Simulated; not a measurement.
## LiVO₂: geometry relaxation (part 1 of 2)

- system: LiVO₂ (R-3m, 4 atoms in the cell)
- method: DFT r2SCAN+U, scalar-relativistic, plane waves, PAW, Ueff = 1.25 eV on V d, spin-polarised

The structure derives from an entry of the Crystallography Open Database. It belongs to a series of runs on one base structure; here: volume × 0.98. Figures and captions count atoms from 1; the log counts them from 0 in places.

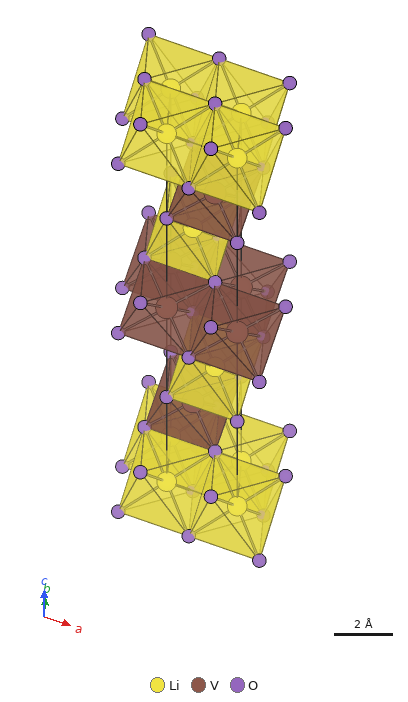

The structure as given in the input (polyhedral view of the cell 3 times as large as that of the calculation, set on its symmetry axes, seen at an oblique angle; polyhedra are completed across the faces of the cell). An atom can appear more than once, as a periodic image.

**Key numbers**

| quantity | value |
| --- | --- |
| outcome | converged |
| space group (tolerance 0.01 Å) | R-3m (166) |
| electrons treated | 28 |
| free energy | −4263.5157 eV |
| Fermi energy | 11.199 eV |
| gap on the k-point mesh | 1.25 eV |
| net moment of the cell | 2.00 μB |
| integrated absolute moment | 2.04 μB |
| pressure | 2.71 GPa |
| final volume | 35.42 Å³ |
| largest force (length of the vector) at the end | under 0.001 eV/Å |
| final cell | a = 5.066 Å, b = 5.066 Å, c = 5.066 Å, α = 33.57°, β = 33.57°, γ = 33.57° |
| hardware | 4 threads of Arm Neoverse V1, 24 GiB of memory available, shared host |
| wall time | 31 s (CPU time 1.9 min) |
| peak memory | 0.67 GiB |

**Input**
```yaml
crystal:
  lattice:
    - [1.4611905154, 0.8436187374, 4.7884146523]
    - [-1.4611905154, 0.8436187374, 4.7884146523]
    - [0.0, -1.6872374748, 4.7884146523]
  atoms:
    - { symbol: Li, position: [0.0, 0.0, 0.0] }
    - { symbol: V, position: [0.5, 0.5, 0.5], spin: 1.71 }
    - { symbol: O, position: [0.2433229012, 0.2433229012, 0.2433229012] }
    - { symbol: O, position: [0.7566770988, 0.7566770988, 0.7566770988] }
basis:
  ecutwfc: 500
  ecutrho_ratio: 4
kpoints:
  mp_grid: { grid: [10, 10, 10] }
hamiltonian:
  xc: r2scan
  hubbard:
    sites:
      - { species: V, l: d, u_eff: 1.25, starting_ns: start.occupation_matrices }
    ns_hold: { iters: 6 }
scf:
  occupations: { method: gaussian, width: 0.05 }
  lower_state_search: "off"
output:
  forces: true
  stress: true
  eigenvalues: true
  populations: true
magnetization:
  spin_polarized: true
relax:
  f_tol: 0.01
  max_steps: 40
  cell: { stress_tol: 0.1, fix: [volume] }
```

Run as:
```bash
dft run input.yaml --threads 4 --pin off --max-ram 8192MiB --backend cpu --events-out ev --progress --plain --runs-dir out
```

**The program's output**
```
basis.fft_grid_basis auto: the FFT boxes are laid along the combinations [[1, 0, -1], [0, 1, -1], [0, 0, 1]] of the cell's own vectors, 2.922, 2.922 and 5.077 Å long. The dense box has 24×24×40 points. Along the cell's own vectors, as sized, it would have 40×40×40, 2.78 times as many. Of the 12 symmetry operations that the crystal satisfies within crystal.symmetry.tolerance (time reversal apart; of a slab, those that keep its plane) the dense box along the cell's own vectors carries 12, and the one as laid loses 8 of those. basis.fft_grid_basis: typed keeps the cell's own vectors: state it where this run's energies or levels are differenced outside the engine with another run's, or held beside a run that keeps those vectors.
Li: projections on atomic orbitals take those of the free atom 1s2 2s1, of charge +0.00 (hamiltonian.pseudopotentials.projection_atoms); the dataset's partial waves leave at most 8.9e-11 of an orbital's norm unspanned inside its sphere
V: projections on atomic orbitals take those of the free atom [Ne] 3s2 3p6 3d3 4s2, of charge +0.00 (hamiltonian.pseudopotentials.projection_atoms); the dataset's partial waves leave at most 5.8e-7 of an orbital's norm unspanned inside its sphere
O: projections on atomic orbitals take those of the free atom [He] 2s2 2p4, of charge +0.00 (hamiltonian.pseudopotentials.projection_atoms); the dataset's partial waves leave at most 1.9e-8 of an orbital's norm unspanned inside its sphere
hamiltonian.hubbard.sites[].starting_ns: atoms 1 take their starting occupation matrices from start.occupation_matrices, whose run converged (SHA-256 )
Engine: dft, aarch64-unknown-linux-gnu
Pseudopotentials: kind: paw
Pseudopotential: Li, paw, valence charge 3, recommended cutoff 500 eV (meta_gga), Li.paw
Pseudopotential: V, paw, valence charge 13, recommended cutoff 500 eV (meta_gga), V.paw
Pseudopotential: O, paw, valence charge 6, recommended cutoff 500 eV (meta_gga), O.paw
Functional definition: r2SCAN
  parameter k0 = 0.174
  parameter k1 = 0.065
  parameter a1 = 4.9479
  exchange = r2scan_x(k0 = k0, k1 = k1, a1 = a1)
  correlation = r2scan_c
Crystal: 4 atoms, lattice volume = 35.416 Å³
Basis set: ecut = 500 eV, 923 PW (Γ), FFT grids on a1−a3, a2−a3, a3, exchange–correlation on 96×96×160 points (64 copies of the dense FFT grid, shifted against one another)
Bands: 19, of which v1, the nominal top of the filled ones, is band 14 counted from 1 (13 counted from 0)
Symmetry: 12 space group operations
Space group: R-3m (ITA 166), of the structure as read, at distance tolerance 3.3e-5 Å
Magnetic group: BNS 166.97 (UNI 1327), of the structure as read, at distance tolerance 3.3e-5 Å
k-points: 116 of 1000
Non-local potential: Li, projectors of the file, l = 0: 3, l = 1: 2, l = 2: 1
Non-local potential: V, projectors of the file, l = 0: 3, l = 1: 2, l = 2: 3, l = 3: 1
Non-local potential: O, projectors of the file, l = 0: 2, l = 1: 2, l = 2: 1
PAW form: soft (Blöchl's): semilocal exchange-correlation on the pseudo side does not see the compensation charge
PAW frozen core: V, regenerated for the run's functional (the file was generated under x = pbe(κ = 0.804, μ = 0.2195149727645171), c = pbe(β = 0.06672455060314922))
PAW frozen core: O, regenerated for the run's functional (the file was generated under x = pbe(κ = 0.804, μ = 0.2195149727645171), c = pbe(β = 0.06672455060314922))
PAW one-centre angular grid: Li, 302 points (default); XC on 327 of its mesh's 2665 points in the sphere
PAW one-centre angular grid: V, 590 points (default); XC on 160 Gauss nodes
PAW one-centre angular grid: O, 302 points (default); XC on 160 Gauss nodes
Initial density: superposition of atomic densities (chi_scale 0.1, normalization cell, long waves kept (reshape's long-wave potential 0.06 eV rms))
Starting moments: Σ|m| = 1.71 μB on 1 of 4 sites
Initial wavefunctions: pseudopotential atomic-orbital guess
Functional: x = r2scan, c = r2scan; τ floored in thin density (d = 2e-4 eV/Å³)
SCF iter   1: F=—  HF=-4262.645563 eV  |F-HF|=—  |Δ(HF+E_count)|=         —  Δρ=7.48e-2 (↑7.48e-2 ↓3.73e-2)  dr2=3.56e0  dr2_τ=6.41e-2  dr2_m=2.90e-1  M=2.000 μB ∫|m|=2.084 μB  β_m=1.00  ethr=3.10e-3  ⟨swp⟩=4.5  Hψ=17389  notcnv=0
preconditioner: auto → none  [insulator: Δε(μ)=0.102 eV  Ē_g=11.170 eV  σ=0.050 eV  W_gap=0.84  n_scr=8 (ndim 8)  ℏωp=26.5 eV  f_vac=0.000  D(μ)=0.17/eV (n_scr^D=0)  ε∞_Penn≈6.6]
SCF iter   2: F=—  HF=-4263.059874 eV  |F-HF|=—  |Δ(HF+E_count)|=   4.14e-1  Δρ=3.67e-2 (↑3.67e-2 ↓2.37e-2)  dr2=9.62e-1  dr2_τ=2.71e-2  dr2_m=3.34e-2  M=2.000 μB ∫|m|=2.044 μB  β_m=0.30  ethr=3.10e-3  ⟨swp⟩=2.4  Hψ=10677  notcnv=0  defer=116  κ⁻¹=1.0e0(r=1)
SCF iter   3: F=—  HF=-4263.191685 eV  |F-HF|=—  |Δ(HF+E_count)|=   1.32e-1  Δρ=2.30e-2 (↑2.30e-2 ↓1.43e-2)  dr2=1.82e-1  dr2_τ=9.35e-3  dr2_m=1.62e-2  M=2.000 μB ∫|m|=2.049 μB  β_m=1.00  ethr=3.10e-3  ⟨swp⟩=2.5  Hψ=7192  notcnv=0  defer=116  κ⁻¹=1.5e-2(r=2)
SCF iter   4: F=—  HF=-4263.383081 eV  |F-HF|=—  |Δ(HF+E_count)|=   1.91e-1  Δρ=1.01e-2 (↑1.01e-2 ↓8.15e-3)  dr2=3.40e-2  dr2_τ=2.18e-3  dr2_m=1.42e-3  M=2.000 μB ∫|m|=2.048 μB  β_m=1.00  ethr=6.49e-4  ⟨swp⟩=2.4  Hψ=8362  notcnv=0  defer=116  κ⁻¹=1.0e-3(r=3)
SCF iter   5: F=—  HF=-4263.456570 eV  |F-HF|=—  |Δ(HF+E_count)|=   7.35e-2  Δρ=3.90e-3 (↑3.90e-3 ↓2.17e-3)  dr2=1.12e-2  dr2_τ=2.98e-4  dr2_m=3.22e-4  M=2.000 μB ∫|m|=2.043 μB  β_m=0.30  ethr=1.21e-4  ⟨swp⟩=2.0  Hψ=8100  notcnv=0  defer=116  κ⁻¹=2.5e-5(r=4)
SCF iter   6: F=—  HF=-4263.483608 eV  |F-HF|=—  |Δ(HF+E_count)|=   2.70e-2  Δρ=1.18e-3 (↑1.18e-3 ↓1.11e-3)  dr2=9.98e-4  dr2_τ=8.43e-5  dr2_m=1.67e-4  M=2.000 μB ∫|m|=2.042 μB  β_m=1.00  ethr=4.02e-5  ⟨swp⟩=2.1  Hψ=7381  notcnv=0  defer=116  κ⁻¹=9.1e-6(r=5)
SCF iter   7: F=—  HF=-4263.497401 eV  |F-HF|=—  |Δ(HF+E_count)|=   1.38e-2  Δρ=6.42e-4 (↑6.42e-4 ↓1.30e-4)  dr2=7.41e-5  dr2_τ=1.07e-5  dr2_m=3.38e-5  M=2.000 μB ∫|m|=2.040 μB  β_m=0.30  ethr=3.56e-6  ⟨swp⟩=2.0  Hψ=9089  notcnv=0  defer=116  κ⁻¹=4.2e-7(r=6)
Mixer restart at iter 7: flushing history
SCF iter   8: F=-4263.512613 eV  HF=-4263.505025 eV  |F-HF|=7.59e-3  |Δ(HF+E_count)|=         —  Δρ=6.61e-4 (↑6.61e-4 ↓1.56e-4)  dr2=7.25e-5  dr2_τ=2.55e-6  dr2_m=3.54e-5  M=2.000 μB ∫|m|=2.039 μB  β_m=0.30  ethr=2.65e-7  ⟨swp⟩=2.0  Hψ=7466  notcnv=0  defer=116
SCF iter   9: F=-4263.512843 eV  HF=-4263.508926 eV  |F-HF|=3.92e-3  |Δ(HF+E_count)|=   3.90e-3  Δρ=5.17e-4 (↑5.17e-4 ↓2.58e-4)  dr2=2.04e-5  dr2_τ=2.49e-6  dr2_m=3.17e-5  M=2.000 μB ∫|m|=2.039 μB  β_m=1.20  ethr=2.59e-7  ⟨swp⟩=2.0  Hψ=7540  notcnv=0  defer=116
Mixer restart at iter 9: flushing history
spin-set hold released at iteration 9 (settled: charge residual and site-moment steps within their bounds): the magnetisation degrees of freedom join the quasi-Newton model from the next iteration; the mixer history was flushed
SCF iter  10: F=-4263.512987 eV  HF=-4263.510904 eV  |F-HF|=2.08e-3  |Δ(HF+E_count)|=   1.98e-3  Δρ=2.83e-4 (↑2.83e-4 ↓2.03e-4)  dr2=1.61e-5  dr2_τ=1.21e-6  dr2_m=2.71e-6  M=2.000 μB ∫|m|=2.038 μB  β_m=1.20  ethr=7.27e-8  ⟨swp⟩=2.0  Hψ=7538  notcnv=0  defer=116  κ⁻¹=1.0e0(r=1)
SCF iter  11: F=-4263.513076 eV  HF=-4263.512302 eV  |F-HF|=7.75e-4  |Δ(HF+E_count)|=   1.40e-3  Δρ=1.97e-4 (↑1.97e-4 ↓1.54e-4)  dr2=7.94e-6  dr2_τ=5.65e-7  dr2_m=5.51e-7  M=2.000 μB ∫|m|=2.037 μB  β_m=1.20  ethr=5.74e-8  ⟨swp⟩=2.0  Hψ=7540  notcnv=0  defer=116  κ⁻¹=1.4e-1(r=2)
SCF iter  12: F=-4263.513126 eV  HF=-4263.512981 eV  |F-HF|=1.46e-4  |Δ(HF+E_count)|=   6.79e-4  Δρ=1.23e-4 (↑1.23e-4 ↓9.88e-5)  dr2=3.26e-6  dr2_τ=2.16e-7  dr2_m=1.65e-7  M=2.000 μB ∫|m|=2.036 μB  β_m=1.20  ethr=2.84e-8  ⟨swp⟩=2.0  Hψ=7580  notcnv=0  defer=116  κ⁻¹=2.2e-2(r=3)
SCF iter  13: F=-4263.513140 eV  HF=-4263.513119 eV  |F-HF|=2.04e-5  |Δ(HF+E_count)|=   1.39e-4  Δρ=6.90e-5 (↑6.90e-5 ↓5.66e-5)  dr2=9.19e-7  dr2_τ=7.46e-8  dr2_m=8.63e-8  M=2.000 μB ∫|m|=2.036 μB  β_m=1.20  ethr=1.16e-8  ⟨swp⟩=2.0  Hψ=7585  notcnv=0  defer=116  κ⁻¹=1.3e-2(r=4)
SCF iter  14: F=-4263.513143 eV  HF=-4263.513143 eV  |F-HF|=2.69e-7  |Δ(HF+E_count)|=   2.39e-5  Δρ=1.56e-5 (↑1.56e-5 ↓1.16e-5)  dr2=4.34e-8  dr2_τ=4.59e-9  dr2_m=1.54e-8  M=2.000 μB ∫|m|=2.036 μB  β_m=1.20  ethr=3.57e-10  ⟨swp⟩=5.8  Hψ=19738  notcnv=0  κ⁻¹=2.7e-3(r=5)
SCF iter  15: F=-4263.513144 eV  HF=-4263.513143 eV  |F-HF|=8.31e-8  |Δ(HF+E_count)|=   2.67e-7  Δρ=6.39e-6 (↑6.39e-6 ↓5.67e-6)  dr2=1.26e-8  dr2_τ=5.80e-10  dr2_m=1.53e-10  M=2.000 μB ∫|m|=2.035 μB  ethr=1.55e-10  ⟨swp⟩=3.8  Hψ=12164  notcnv=0
SCF 1 converged in 15 iterations: F = -4263.513144 eV  dr2 = 1.26e-8
  greatest PAW one-centre occupation: 1.003 electrons in one spin orbital (limit 2), on the V atom at site 1 (counted from 0), in its partial waves of l = 1
relax step   1: F+E_penalty+E_count = -4263.51314355 eV  Δ(F+E_penalty+E_count) = +0.000e0 eV  max|allowed force component| = 2.195e-1 eV/Å  Δτ_max = 0.0000 Å  P = +3.876 GPa  Ω = 35.416 Å³  fix = [volume]  reactions: volume +3.876 GPa  (15 SCF iters, dr2 threshold 1.00e-7 eV, accepted)
Initial density: handed on by an earlier stage of this run
Starting moments: Σ|m| = 1.71 μB on 1 of 4 sites; this step starts from the density that it was given
Initial wavefunctions: those handed on with the density
iter 1 solved again at ethr=5.97e-7 eV; its pass at ethr=3.10e-3 eV (dr2=1.67e-4 eV) is discarded
SCF iter   1: F=—  HF=-4263.515463 eV  |F-HF|=—  |Δ(HF+E_count)|=         —  Δρ=4.89e-4 (↑4.89e-4 ↓3.50e-4)  dr2=1.72e-4  dr2_τ=1.29e-3  dr2_m=7.43e-6  M=2.000 μB ∫|m|=2.036 μB  β_m=1.20  ethr=5.97e-7  ⟨swp⟩=2.0  Hψ=22168  notcnv=0
preconditioner: auto → none  [insulator: Δε(μ)=1.242 eV  Ē_g=12.323 eV  σ=0.050 eV  W_gap=1.00  n_scr=8 (ndim 8)  ℏωp=26.5 eV  f_vac=0.000  D(μ)=0.00/eV (n_scr^D=0)  ε∞_Penn≈5.6]
SCF iter   2: F=—  HF=-4263.515434 eV  |F-HF|=—  |Δ(HF+E_count)|=   2.99e-5  Δρ=2.23e-4 (↑2.23e-4 ↓2.23e-4)  dr2=3.58e-5  dr2_τ=1.14e-6  dr2_m=2.74e-7  M=2.000 μB ∫|m|=2.036 μB  β_m=1.20  ethr=5.97e-7  ⟨swp⟩=2.0  Hψ=8502  notcnv=0  κ⁻¹=1.0e0(r=1)
SCF iter   3: F=—  HF=-4263.515433 eV  |F-HF|=—  |Δ(HF+E_count)|=   8.72e-7  Δρ=1.12e-4 (↑1.12e-4 ↓1.08e-4)  dr2=3.97e-6  dr2_τ=3.82e-7  dr2_m=1.72e-8  M=2.000 μB ∫|m|=2.036 μB  β_m=1.20  ethr=1.28e-7  ⟨swp⟩=2.0  Hψ=5841  notcnv=0  κ⁻¹=1.7e-2(r=2)
SCF iter   4: F=—  HF=-4263.515436 eV  |F-HF|=—  |Δ(HF+E_count)|=   3.71e-6  Δρ=6.81e-5 (↑6.64e-5 ↓6.81e-5)  dr2=1.12e-6  dr2_τ=1.38e-7  dr2_m=1.94e-9  M=2.000 μB ∫|m|=2.036 μB  β_m=1.20  ethr=1.42e-8  ⟨swp⟩=2.3  Hψ=6539  notcnv=0  κ⁻¹=8.4e-4(r=3)
SCF iter   5: F=—  HF=-4263.515438 eV  |F-HF|=—  |Δ(HF+E_count)|=   1.83e-6  Δρ=3.55e-5 (↑3.55e-5 ↓3.49e-5)  dr2=3.44e-7  dr2_τ=3.90e-8  dr2_m=8.82e-10  M=2.000 μB ∫|m|=2.036 μB  β_m=1.20  ethr=4.01e-9  ⟨swp⟩=2.0  Hψ=7656  notcnv=0  κ⁻¹=2.0e-4(r=4)
SCF iter   6: F=—  HF=-4263.515439 eV  |F-HF|=—  |Δ(HF+E_count)|=   7.19e-7  Δρ=4.27e-6 (↑3.99e-6 ↓4.27e-6)  dr2=8.66e-9  dr2_τ=3.69e-10  dr2_m=5.72e-10  M=2.000 μB ∫|m|=2.036 μB  β_m=1.20  ethr=1.23e-9  ⟨swp⟩=2.0  Hψ=7591  notcnv=0  κ⁻¹=9.8e-6(r=5)
SCF iter   7: F=—  HF=-4263.515439 eV  |F-HF|=—  |Δ(HF+E_count)|=   3.29e-9  Δρ=1.85e-6 (↑1.85e-6 ↓1.85e-6)  dr2=1.70e-9  dr2_τ=6.45e-11  dr2_m=1.65e-11  M=2.000 μB ∫|m|=2.036 μB  β_m=1.20  ethr=3.09e-11  ⟨swp⟩=1.0  Hψ=11867  notcnv=0  κ⁻¹=9.8e-6(r=6)
Mixer restart at iter 7: flushing history
SCF iter   8: F=-4263.515440 eV  HF=-4263.515439 eV  |F-HF|=7.23e-7  |Δ(HF+E_count)|=         —  Δρ=1.85e-6 (↑1.84e-6 ↓1.85e-6)  dr2=1.70e-9  dr2_τ=6.43e-11  dr2_m=1.61e-11  M=2.000 μB ∫|m|=2.036 μB  β_m=1.20  ethr=6.06e-12  ⟨swp⟩=1.0  Hψ=4408  notcnv=0
SCF iter   9: F=-4263.515440 eV  HF=-4263.515439 eV  |F-HF|=3.67e-7  |Δ(HF+E_count)|=   3.72e-7  Δρ=2.45e-6 (↑2.37e-6 ↓2.45e-6)  dr2=4.94e-9  dr2_τ=9.21e-11  dr2_m=3.46e-10  M=2.000 μB ∫|m|=2.036 μB  ethr=6.06e-12  ⟨swp⟩=2.0  Hψ=8584  notcnv=0
SCF 2 converged in 9 iterations: F = -4263.515440 eV  dr2 = 4.94e-9
relax step   2: F+E_penalty+E_count = -4263.51543969 eV  Δ(F+E_penalty+E_count) = -2.296e-3 eV  max|allowed force component| = 6.599e-2 eV/Å  Δτ_max = 0.0076 Å  P = +3.038 GPa  Ω = 35.416 Å³  fix = [volume]  reactions: volume +3.038 GPa  (9 SCF iters, dr2 threshold 4.00e-7 eV, accepted)
iter 1 solved again at ethr=9.19e-8 eV; its pass at ethr=3.10e-3 eV (dr2=2.57e-5 eV) is discarded
```
